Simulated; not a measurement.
# Single-point calculation of C₂H₂O₃

The run: single-point calculation of C₂H₂O₃, SMILES [C-]#[O+].OC=O. Method and program: RKS PBE0-D4/def2-TZVPPD.

The geometry is a complex of two molecules. The geometry comes from this level: PBE0-D4/def2-TZVP.

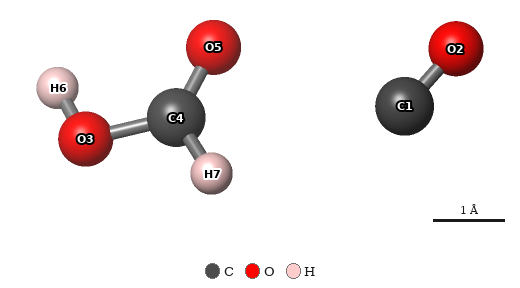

The structure (ball-and-stick view, seen at a tilt; atoms are numbered from 1 in the order of the input). Bond lengths as drawn: C–H 1.10 Å, C–O 1.12 to 1.33 Å and H–O 0.97 Å.

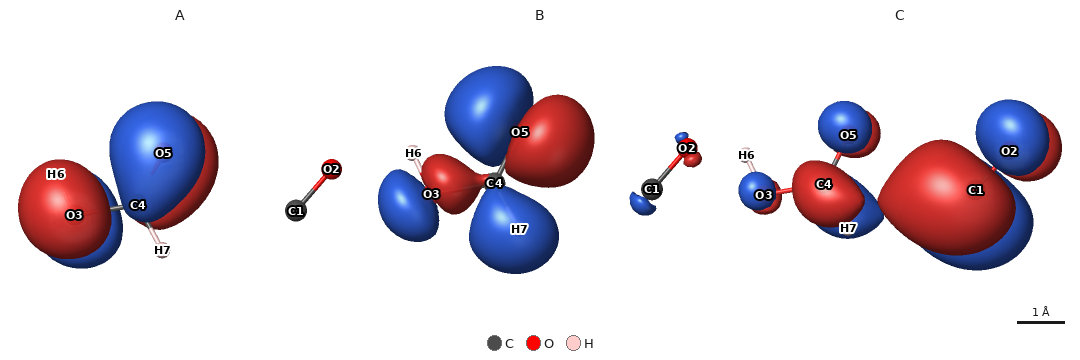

Three frontier orbitals at ±0.08 Å⁻³ᐟ² (blue and red are the two phases). A is the HOMO−1 (−9.80 eV). B is the HOMO (−8.64 eV). C is the LUMO (−0.58 eV). Its weight (Hirshfeld) is mainly on C1 (60 %) and O2 (25 %); it changes sign across the molecular plane (π type); π-antibonding (a node) across C1–O2. The HOMO–LUMO gap is 8.06 eV between the orbital energies.

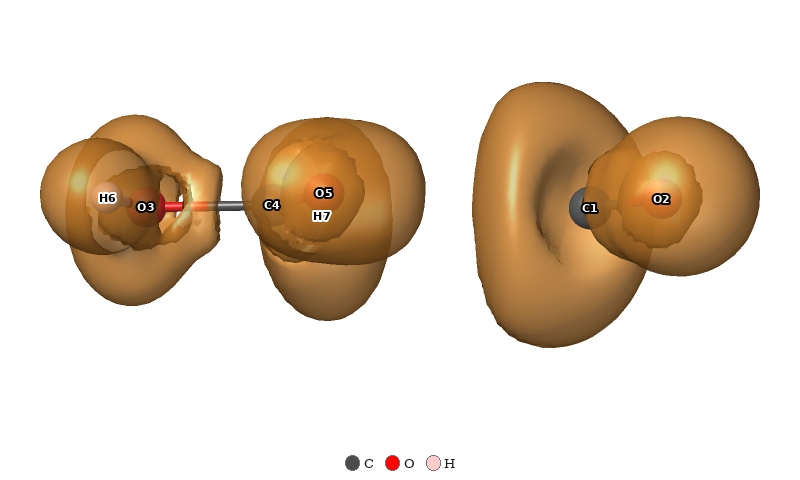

Isosurface of the ELF at 0.75 (orange), seen from the side. Only the valence region is drawn (cores and ρ < 0.01 e/Å³ removed). C–O (1.12 Å): the ELF peaks at about 0.85 between the atoms (a multiple bond by its length, whose ELF region spreads away from the axis).

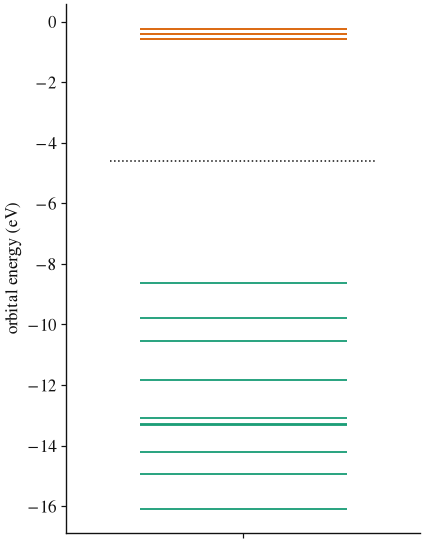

Orbital energies near the frontier; the dotted line parts filled from empty levels, and levels within 0.02 eV of each other stand side by side. Highest filled −8.64 eV, lowest empty −0.58 eV, 8.06 eV apart.

These pictures come from the run below.

## Input file
```yaml
crystal:
  periodic: [false, false, false]
  atoms:
    - {symbol: C, position_ang: [0.131543, -0.638231, -2.504679]}
    - {symbol: O, position_ang: [-0.388981, -0.067121, -3.319556]}
    - {symbol: O, position_ang: [0.263450, 0.019130, 2.104866]}
    - {symbol: C, position_ang: [0.109436, -0.009037, 0.780315]}
    - {symbol: O, position_ang: [-0.539074, 0.772733, 0.149358]}
    - {symbol: H, position_ang: [-0.240568, 0.776689, 2.438508]}
    - {symbol: H, position_ang: [0.664195, -0.854164, 0.351188]}
basis:
  gaussian: {orbitals: "def2-TZVPPD.json"}
hamiltonian: {xc: pbe0, dispersion: d4}
output: {orbitals: {seedname: orbitals}}
```

Run as:
```bash
dft run in.yaml --threads 4 --pin off --events-out ev --progress --plain --max-ram 9574MiB
```

## Output
```
Functional definition: PBE0
  name "PBE0"
  cite "Adamo & Barone, J. Chem. Phys. 110, 6158 (1999) doi:10.1063/1.478522"
  cite "Perdew, Burke & Ernzerhof, Phys. Rev. Lett. 77, 3865 (1996) doi:10.1103/PhysRevLett.77.3865"
  parent pbe
  parameter a = 0.25
  parameter kappa = 0.804
  parameter beta = 0.06672455060314922
  exchange = (1 - a)*pbe_x(kappa = kappa, mu = beta*pi^2/3) + a*exact_x
  correlation = pbe_c(beta = beta)
1018 factors; their error is unknown
mean field evaluation 1: about -8235.6045 eV, gradient 6.2e1 eV
mean field evaluation 2: about -8225.3652 eV, gradient 9.9e1 eV
mean field evaluation 4: about -8241.6080 eV, gradient 5.6e0 eV
mean field evaluation 8: about -8241.6568 eV, gradient 1.4e-1 eV
mean field evaluation 16: about -8241.6806 eV, gradient 5.7e-5 eV
mean field -8241.68063466 eV, -302.8761769120 hartree, gradient 5.7e-5 eV, S^2 0.000000; 0 other end points of the search recorded, 0 dependent functions left out
reference -8241.68068034 eV, -302.8761785907 hartree; 19, 19 occupied and 209, 209 virtual orbitals, 1018 factors
Total energy: -8241.75060284 eV, -302.8787481950 hartree
```

## Summary

| quantity | value |
| --- | --- |
| outcome | converged |
| total energy | −8241.7506 eV |
| mean-field energy | −8241.6807 eV |
| dispersion energy | −0.0699 eV |
| SCF solution under orbital rotations | stable |
| HOMO | −8.64 eV |
| LUMO | −0.58 eV |
| hardware | 4 threads of Arm Neoverse V1, 23 GiB of memory available, shared host |
| wall time | 2.1 s (CPU time 7.4 s) |
| peak memory | 0.46 GiB |
